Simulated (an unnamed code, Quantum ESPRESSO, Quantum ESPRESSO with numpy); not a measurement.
# Quantum ESPRESSO and the unnamed code on the carriers of SrO, part 3 of 5

Aim: do two plane-wave programs agree on the gap, masses and deformation potentials of SrO?

Quantum ESPRESSO 7.5 and the unnamed code; DFT LDA, scalar-relativistic, plane waves, PseudoDojo norm-conserving pseudopotentials.

So far, gap on the ground-state mesh (eV): step 2 (ground state, Quantum ESPRESSO) 2.65.

## (5) Transport from the interpolated bands, Quantum ESPRESSO

Boltzmann transport with one relaxation time: doping only moves the chemical potential, and τ drops out of the Seebeck and Hall coefficients.

This step: DFT LDA, scalar-relativistic, plane waves, PseudoDojo norm-conserving pseudopotentials (Quantum ESPRESSO with numpy post-processing).

This step gave:

```yaml
hole_density_of_states_mass_at_300_k: 2.39 m_e, all valleys
electron_density_of_states_mass_at_300_k: 0.401 m_e, all valleys; rough where light
gap_used: 2.654 eV
```

Mean of the diagonal. Table of Seebeck coefficient by n-type doping:

```
n-type doping (cm^-3)  300 K (μV/K)  600 K (μV/K)  900 K (μV/K)
               1.0e17          -573          -664          -718
               1.0e18          -376          -466          -519
               3.0e18          -284          -372          -425
               1.0e19          -188          -271          -323
               3.0e19          -113          -185          -233
               1.0e20         -55.6          -105          -144
               3.0e20         -28.6         -56.4           -83
               1.0e21         -13.6         -29.5         -49.5
```

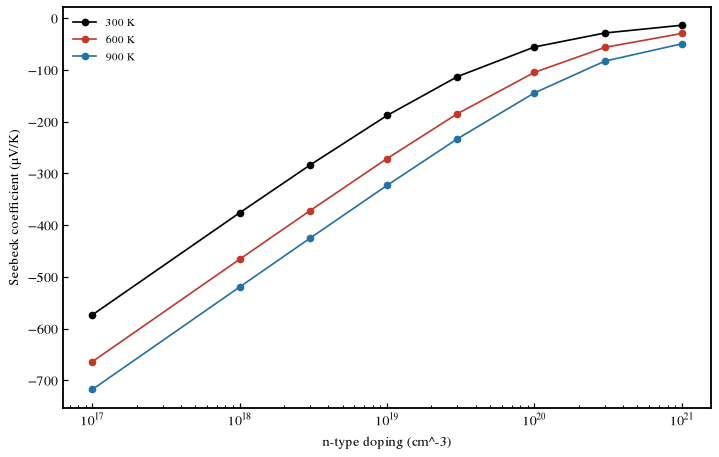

Seebeck coefficient against n-type doping.

Mean of the diagonal. The Seebeck coefficient by p-type doping:

```
p-type doping (cm^-3)  300 K (μV/K)  600 K (μV/K)  900 K (μV/K)
               1.0e17           851           974          1057
               1.0e18           652           775           859
               3.0e18           558           681           764
               1.0e19           455           577           661
               3.0e19           363           483           566
               1.0e20           266           381           463
               3.0e20           184           292           371
               1.0e21           110           204           275
```

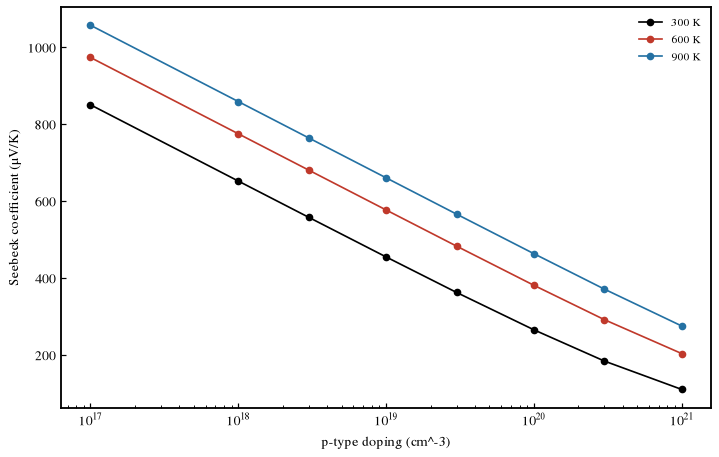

Seebeck coefficient, plotted against p-type doping.

Settings: bands on 18×18×12 points, 1662 star functions (5 a point), sums on 105×105×72; no shift of the gap.

The thermal density-of-states mass of electrons, 0.40 mₑ, agrees with 0.39 mₑ from the curvature and the valley count.

## (6) Deformation potentials, Quantum ESPRESSO

Levels of different cells share no zero. Differences between bands need none; single edges are taken against the potential at the nuclei and a deep semicore band.

This step gave:

```
modulus for uniform scaling (Voigt)     : 84.2 GPa
conduction volume potential             : 0.898 eV, from the deepest semicore band
valence volume potential                : 3.871 eV, from the deepest semicore band
longitudinal constants                  : 108.6, 108.6, 185.6 GPa, along x, y and z of the run's Cartesian frame, ions relaxed
effective acoustic potentials           : 1.46, 3.81 eV, electrons and holes, as the scattering model takes them: the volume part, with a shear part where a uniaxial potential or b and d were obtained; below cubic symmetry the r.m.s. over the strain directions that were run, each counted once
bulk modulus                            : 83.7 GPa
volume deformation potential of the gap : -2.973 eV, dE_gap/dlnV
pressure coefficient of the gap         : 39.2 meV/GPa
```

Central differences at +-0.01; hydro per unit volume strain; mean over a degenerate set; potential at the nuclei: smooth potential under a Gaussian of 0.2 Å, mean over atoms; neither reference gives absolute potentials. Deformation, by row:

```
strain        band  point  kx (Å⁻¹)  ky (Å⁻¹)  kz (Å⁻¹)  dE/d(strain), from the electrostatic potential at the nuclei (eV)  the same from the deepest semicore band (eV)  lowest branch less the mean (eV)  highest branch less the mean (eV)
 hydro  conduction      Γ         0         0         0                                                             -0.005                                         0.898                                 -                                  -
 hydro     valence      Γ         0         0         0                                                              2.968                                         3.871                                 -                                  -
    xx  conduction      Γ         0         0         0                                                             -0.694                                         0.332                                 -                                  -
    xx     valence      Γ         0         0         0                                                               4.26                                         5.286                                 -                                  -
    zz  conduction      Γ         0         0         0                                                              1.371                                         2.035                                 -                                  -
    zz     valence      Γ         0         0         0                                                              0.374                                         1.038                                 -                                  -
```

One per cent more volume, by uniform scaling, moves the gap of 2.65 eV by -30 meV.

## (7) Zone-centre phonons and dielectric response, Quantum ESPRESSO

Polar scattering is set by the two dielectric constants and the longitudinal optical modes, which linear response at the zone centre gives.

This step: DFT LDA, scalar-relativistic, plane waves, PseudoDojo norm-conserving pseudopotentials (Quantum ESPRESSO 7.5).

Contents of ph.in:

```
phonons
 &inputph
    prefix='x',
    outdir='./tmp',
    fildyn='g.dyn',
    tr2_ph=1.0d-16,
    epsil=.true.,
 /
0.000000000 0.000000000 0.000000000
```

Contents of scf.in:

```
 &control
    calculation='scf',
    prefix='x',
    outdir='./tmp',
    pseudo_dir='./pseudo',
    tprnfor=.true.,
    tstress=.true.,
 /
 &system
    ibrav=0,
    nat=4,
    ntyp=2,
    ecutwfc=84.0,
    occupations='fixed',
    nbnd=18,
 /
 &electrons
    conv_thr=1.0d-12,
    mixing_beta=0.7,
    electron_maxstep=100,
 /
ATOMIC_SPECIES
 Sr     87.6200  Sr.upf
 O      15.9990  O.upf
CELL_PARAMETERS angstrom
     4.186757247    0.000000000    0.000000000
    -2.093378623    3.625838136    0.000000000
     0.000000000    0.000000000    5.046337504
ATOMIC_POSITIONS crystal
 Sr     0.333333333   0.666666667   0.937500000
 Sr     0.666666667   0.333333333   0.437500000
 O      0.333333333   0.666666667   0.437500000
 O      0.666666667   0.333333333   0.937500000
K_POINTS automatic
 6 6 6 0 0 0
```

Launch:

```bash
> OMP_NUM_THREADS=1 mpirun -n 4 ph.x -nk 4 -in ph.in > ph.out
```

What it wrote:

```text
[banner, memory and clock lines left out]
Program PHONON v.7.5

     ./tmp/x.save/

     IMPORTANT: XC functional enforced from input :
     Exchange-correlation= PW
                           (   1   4   0   0   0   0   0)
     Any further DFT definition will be discarded
     Please, verify this is what you really want

     G-vector sticks info

     Reading collected, re-writing distributed wavefunctions in ./tmp/

     Number and degeneracy of irreps per q-point
       N         xq(1)         xq(2)         xq(3)   N irreps
       1   0.000000000   0.000000000   0.000000000       8
        1   1   1   1   2   2   2   2

     Calculation of q =    0.0000000   0.0000000   0.0000000

     phonons

     bravais-lattice index     =            0
     lattice parameter (alat)  =       7.9118  a.u.
     unit-cell volume          =     516.9626 (a.u.)^3
     number of atoms/cell      =            4
     number of atomic types    =            2
     kinetic-energy cut-off    =      84.0000  Ry
     charge density cut-off    =     336.0000  Ry
     convergence threshold     =      1.0E-16
     beta                      =       0.7000
     number of iterations used =            4
     Exchange-correlation= PW
                           (   1   4   0   0   0   0   0)

     celldm(1)=    7.91182  celldm(2)=    0.00000  celldm(3)=    0.00000
     celldm(4)=    0.00000  celldm(5)=    0.00000  celldm(6)=    0.00000

     crystal axes: (cart. coord. in units of alat)
               a(1) = (  1.0000  0.0000  0.0000 )
               a(2) = ( -0.5000  0.8660  0.0000 )
               a(3) = (  0.0000  0.0000  1.2053 )

     reciprocal axes: (cart. coord. in units 2 pi/alat)
               b(1) = (  1.0000  0.5774 -0.0000 )
               b(2) = (  0.0000  1.1547  0.0000 )
               b(3) = (  0.0000 -0.0000  0.8297 )

     Atoms inside the unit cell:

     Cartesian axes

     site n.  atom      mass           positions (alat units)
        1  Sr     87.6200   tau(    1) = (   -0.00000    0.57735    1.12998  )
        2  Sr     87.6200   tau(    2) = (    0.50000    0.28868    0.52732  )
        3  O      15.9990   tau(    3) = (   -0.00000    0.57735    0.52732  )
        4  O      15.9990   tau(    4) = (    0.50000    0.28868    1.12998  )

     Computing dynamical matrix for
                    q = (   0.0000000   0.0000000   0.0000000 )

     13 Sym.Ops. (with q -> -q+G )

     G cutoff =  532.7615  (  53707 G-vectors)     FFT grid: ( 48, 48, 60)
     number of k points=    28
                       cart. coord. in units 2pi/alat
        k(    1) = (   0.0000000   0.0000000   0.0000000), wk =   0.0092593
        k(    2) = (   0.0000000   0.0000000   0.1382771), wk =   0.0185185
        k(    3) = (   0.0000000   0.0000000   0.2765542), wk =   0.0185185
        k(    4) = (   0.0000000   0.0000000  -0.4148313), wk =   0.0092593
        k(    5) = (   0.0000000   0.1924501   0.0000000), wk =   0.0555556
        k(    6) = (   0.0000000   0.1924501   0.1382771), wk =   0.1111111
        k(    7) = (   0.0000000   0.1924501   0.2765542), wk =   0.1111111
        k(    8) = (   0.0000000   0.1924501  -0.4148313), wk =   0.0555556
        k(    9) = (   0.0000000   0.3849002   0.0000000), wk =   0.0555556
        k(   10) = (   0.0000000   0.3849002   0.1382771), wk =   0.1111111
        k(   11) = (   0.0000000   0.3849002   0.2765542), wk =   0.1111111
        k(   12) = (   0.0000000   0.3849002  -0.4148313), wk =   0.0555556
        k(   13) = (   0.0000000  -0.5773503   0.0000000), wk =   0.0277778
        k(   14) = (   0.0000000  -0.5773503   0.1382771), wk =   0.0555556
        k(   15) = (   0.0000000  -0.5773503   0.2765542), wk =   0.0555556
        k(   16) = (   0.0000000  -0.5773503  -0.4148313), wk =   0.0277778
[...]
k(   21) = (   0.1666667   0.4811252   0.0000000), wk =   0.1111111
        k(   22) = (   0.1666667   0.4811252   0.1382771), wk =   0.2222222
        k(   23) = (   0.1666667   0.4811252   0.2765542), wk =   0.2222222
        k(   24) = (   0.1666667   0.4811252  -0.4148313), wk =   0.1111111
        k(   25) = (   0.3333333   0.5773503   0.0000000), wk =   0.0185185
        k(   26) = (   0.3333333   0.5773503   0.1382771), wk =   0.0370370
        k(   27) = (   0.3333333   0.5773503   0.2765542), wk =   0.0370370
        k(   28) = (   0.3333333   0.5773503  -0.4148313), wk =   0.0185185

     PseudoPot. # 1 for Sr read from file:
     ./pseudo/Sr.upf
     Pseudo is Norm-conserving + core correction, Zval = 10.0
     Using radial grid of 1812 points,  6 beta functions with:
                l(1) =   0
                l(2) =   0
                l(3) =   1
                l(4) =   1
                l(5) =   2
                l(6) =   2

     PseudoPot. # 2 for O  read from file:
     ./pseudo/O.upf
     Pseudo is Norm-conserving + core correction, Zval =  6.0
     Using radial grid of  926 points,  5 beta functions with:
                l(1) =   0
                l(2) =   0
                l(3) =   1
                l(4) =   1
                l(5) =   2

     Mode symmetry, C_6v (6mm)  point group:

     Electric field:
     Dielectric constant
     Born effective charges as d Force / d E

     Atomic displacements:
     There are    8 irreducible representations

     Representation     1      1 modes -  To be done

     Representation     2      1 modes -  To be done

     Representation     3      1 modes -  To be done

     Representation     4      1 modes -  To be done

     Representation     5      2 modes -  To be done

     Representation     6      2 modes -  To be done

     Representation     7      2 modes -  To be done

     Representation     8      2 modes -  To be done

     Alpha used in Ewald sum =   2.8000

     Electric Fields Calculation

      thresh= 1.000E-02 alpha_mix =  0.700 |ddv_scf|^2 =  5.678E-08

      thresh= 2.383E-05 alpha_mix =  0.700 |ddv_scf|^2 =  2.401E-09

      thresh= 4.900E-06 alpha_mix =  0.700 |ddv_scf|^2 =  6.750E-11

      thresh= 8.216E-07 alpha_mix =  0.700 |ddv_scf|^2 =  2.464E-12

      thresh= 1.570E-07 alpha_mix =  0.700 |ddv_scf|^2 =  6.176E-14

      thresh= 2.485E-08 alpha_mix =  0.700 |ddv_scf|^2 =  8.528E-16

      thresh= 2.920E-09 alpha_mix =  0.700 |ddv_scf|^2 =  6.051E-17

     End of electric fields calculation

          Dielectric constant in cartesian axis

          (       3.409572013      -0.000000000       0.000000000 )
          (      -0.000000000       3.409572012       0.000000000 )
          (       0.000000000       0.000000000       3.456167974 )

          Effective charges (d Force / dE) in cartesian axis without acoustic sum rule applied (asr)

           atom    1  Sr    Mean Z*:        2.22341
[...]
atom    4  O     Mean Z*:       -2.22371
      Ex  (       -2.11611        0.00000        0.00000 )
      Ey  (        0.00000       -2.11611        0.00000 )
      Ez  (        0.00000        0.00000       -2.43891 )

          Effective charges Sum: Mean:       -0.00060
             -0.00030        0.00000        0.00000
              0.00000       -0.00030       -0.00000
              0.00000        0.00000       -0.00122

          Effective charges (d Force / dE) in cartesian axis with asr applied:
           atom    1  Sr    Mean Z*:        2.22356
      E*x (        2.11604       -0.00000        0.00000 )
      E*y (       -0.00000        2.11604        0.00000 )
      E*z (        0.00000       -0.00000        2.43860 )
           atom    2  Sr    Mean Z*:        2.22356
      E*x (        2.11604       -0.00000        0.00000 )
      E*y (       -0.00000        2.11604        0.00000 )
      E*z (        0.00000        0.00000        2.43860 )
           atom    3  O     Mean Z*:       -2.22356
      E*x (       -2.11604        0.00000       -0.00000 )
      E*y (        0.00000       -2.11604       -0.00000 )
      E*z (        0.00000        0.00000       -2.43860 )
           atom    4  O     Mean Z*:       -2.22356
      E*x (       -2.11604        0.00000        0.00000 )
      E*y (        0.00000       -2.11604        0.00000 )
      E*z (        0.00000        0.00000       -2.43860 )

     Representation #   1 mode #   1

     Self-consistent Calculation

      thresh= 1.000E-02 alpha_mix =  0.700 |ddv_scf|^2 =  1.240E-06

      thresh= 1.114E-04 alpha_mix =  0.700 |ddv_scf|^2 =  3.076E-08

      thresh= 1.754E-05 alpha_mix =  0.700 |ddv_scf|^2 =  5.599E-10

      thresh= 2.366E-06 alpha_mix =  0.700 |ddv_scf|^2 =  1.419E-11

      thresh= 3.767E-07 alpha_mix =  0.700 |ddv_scf|^2 =  2.317E-13

      thresh= 4.814E-08 alpha_mix =  0.700 |ddv_scf|^2 =  4.523E-16

      thresh= 2.127E-09 alpha_mix =  0.700 |ddv_scf|^2 =  2.297E-17

     End of self-consistent calculation

     Convergence has been achieved

     Representation #   2 mode #   2

     Self-consistent Calculation

      thresh= 1.000E-02 alpha_mix =  0.700 |ddv_scf|^2 =  9.509E-07

      thresh= 9.752E-05 alpha_mix =  0.700 |ddv_scf|^2 =  6.327E-08

[...]
End of self-consistent calculation

     Convergence has been achieved

     Representation #   3 mode #   3

     Self-consistent Calculation

[...]
End of self-consistent calculation

     Convergence has been achieved

     Representation #   4 mode #   4

     Self-consistent Calculation

[...]
End of self-consistent calculation

     Convergence has been achieved

     Representation #   5 modes #   5   6

     Self-consistent Calculation

[...]
End of self-consistent calculation

     Convergence has been achieved

     Representation #   6 modes #   7   8

     Self-consistent Calculation

[...]
End of self-consistent calculation

     Convergence has been achieved

     Representation #   7 modes #   9  10

     Self-consistent Calculation

[...]
thresh= 1.548E-09 alpha_mix =  0.700 |ddv_scf|^2 =  7.047E-18

     End of self-consistent calculation

     Convergence has been achieved

     Representation #   8 modes #  11  12

     Self-consistent Calculation

      thresh= 1.000E-02 alpha_mix =  0.700 |ddv_scf|^2 =  5.547E-07

      thresh= 7.448E-05 alpha_mix =  0.700 |ddv_scf|^2 =  5.219E-08

      thresh= 2.285E-05 alpha_mix =  0.700 |ddv_scf|^2 =  4.779E-10

      thresh= 2.186E-06 alpha_mix =  0.700 |ddv_scf|^2 =  6.981E-12

      thresh= 2.642E-07 alpha_mix =  0.700 |ddv_scf|^2 =  4.507E-14

      thresh= 2.123E-08 alpha_mix =  0.700 |ddv_scf|^2 =  2.061E-16

      thresh= 1.436E-09 alpha_mix =  0.700 |ddv_scf|^2 =  7.636E-18

     End of self-consistent calculation

     Convergence has been achieved

     Number of q in the star =    1
     List of q in the star:
          1   0.000000000   0.000000000   0.000000000

          Dielectric constant in cartesian axis

          (       3.409572013      -0.000000000       0.000000000 )
          (      -0.000000000       3.409572012       0.000000000 )
          (       0.000000000       0.000000000       3.456167974 )

          Effective charges (d Force / dE) in cartesian axis without acoustic sum rule applied (asr)

           atom    1  Sr    Mean Z*:        2.22341
      Ex  (        2.11596        0.00000        0.00000 )
      Ey  (        0.00000        2.11596        0.00000 )
      Ez  (        0.00000       -0.00000        2.43830 )
           atom    2  Sr    Mean Z*:        2.22341
      Ex  (        2.11596        0.00000        0.00000 )
      Ey  (        0.00000        2.11596        0.00000 )
      Ez  (        0.00000        0.00000        2.43830 )
           atom    3  O     Mean Z*:       -2.22371
      Ex  (       -2.11611        0.00000       -0.00000 )
      Ey  (        0.00000       -2.11611       -0.00000 )
      Ez  (        0.00000        0.00000       -2.43891 )
           atom    4  O     Mean Z*:       -2.22371
      Ex  (       -2.11611        0.00000        0.00000 )
      Ey  (        0.00000       -2.11611        0.00000 )
      Ez  (        0.00000        0.00000       -2.43891 )

          Effective charges Sum: Mean:       -0.00060
             -0.00030        0.00000        0.00000
              0.00000       -0.00030       -0.00000
              0.00000        0.00000       -0.00122

          Effective charges (d Force / dE) in cartesian axis with asr applied:
           atom    1  Sr    Mean Z*:        2.22356
      E*x (        2.11604       -0.00000        0.00000 )
      E*y (       -0.00000        2.11604        0.00000 )
      E*z (        0.00000       -0.00000        2.43860 )
           atom    2  Sr    Mean Z*:        2.22356
      E*x (        2.11604       -0.00000        0.00000 )
      E*y (       -0.00000        2.11604        0.00000 )
      E*z (        0.00000        0.00000        2.43860 )
           atom    3  O     Mean Z*:       -2.22356
      E*x (       -2.11604        0.00000       -0.00000 )
      E*y (        0.00000       -2.11604       -0.00000 )
      E*z (        0.00000        0.00000       -2.43860 )
           atom    4  O     Mean Z*:       -2.22356
      E*x (       -2.11604        0.00000        0.00000 )
      E*y (        0.00000       -2.11604        0.00000 )
      E*z (        0.00000        0.00000       -2.43860 )

     Diagonalizing the dynamical matrix

     q = (    0.000000000   0.000000000   0.000000000 )

 **************************************************************************
     freq (    1) =      -0.062156 [THz] =      -2.073301 [cm-1]
     freq (    2) =      -0.062156 [THz] =      -2.073301 [cm-1]
     freq (    3) =       0.091519 [THz] =       3.052729 [cm-1]
     freq (    4) =       3.753067 [THz] =     125.188855 [cm-1]
     freq (    5) =       3.753067 [THz] =     125.188855 [cm-1]
     freq (    6) =       5.912362 [THz] =     197.215177 [cm-1]
     freq (    7) =       6.710337 [THz] =     223.832739 [cm-1]
     freq (    8) =       8.843336 [THz] =     294.981927 [cm-1]
     freq (    9) =       9.926593 [THz] =     331.115499 [cm-1]
     freq (   10) =       9.926593 [THz] =     331.115499 [cm-1]
     freq (   11) =      10.024228 [THz] =     334.372261 [cm-1]
     freq (   12) =      10.024228 [THz] =     334.372261 [cm-1]
 **************************************************************************

     Mode symmetry, C_6v (6mm)  point group:

     freq (   1-   2) =         -2.1  [cm-1]   --> E_1             I+R
     freq (   3-   3) =          3.1  [cm-1]   --> A_1             I+R
     freq (   4-   5) =        125.2  [cm-1]   --> E_2             R
     freq (   6-   6) =        197.2  [cm-1]   --> B_1
     freq (   7-   7) =        223.8  [cm-1]   --> A_1             I+R
     freq (   8-   8) =        295.0  [cm-1]   --> B_1
     freq (   9-  10) =        331.1  [cm-1]   --> E_2             R
     freq (  11-  12) =        334.4  [cm-1]   --> E_1             I+R
```

Hardware: 4 MPI ranks of Arm Neoverse V2, shared host.

ε∞:

```
3.41 0.00 0.00
0.00 3.41 0.00
0.00 0.00 3.46
```

Born charge (rows field, columns displacement), before the sum rule (e), principal values of the symmetric part by kind of site:

```
atom  atoms with these values    low  middle   high   mean
 Sr1                        2   2.12    2.12   2.44   2.22
  O3                        2  -2.44   -2.12  -2.12  -2.22
```

In full for O3:

```
-2.12  0.00  0.00
 0.00 -2.12  0.00
 0.00  0.00 -2.44
```

(Continued in part 4 of 5.)

[Launcher and loader lines and one remark on files are left out of these logs.]

[Logs are printed without paths, hosts, clocks, repeated set-up lines and the standing remarks that a program may print on its own settings, such as how far it seeks lower states.]

[Hosts, paths, dates, database ids (printed as entryN), source tags and the programs' standing remarks are cut or masked in the printed files.]
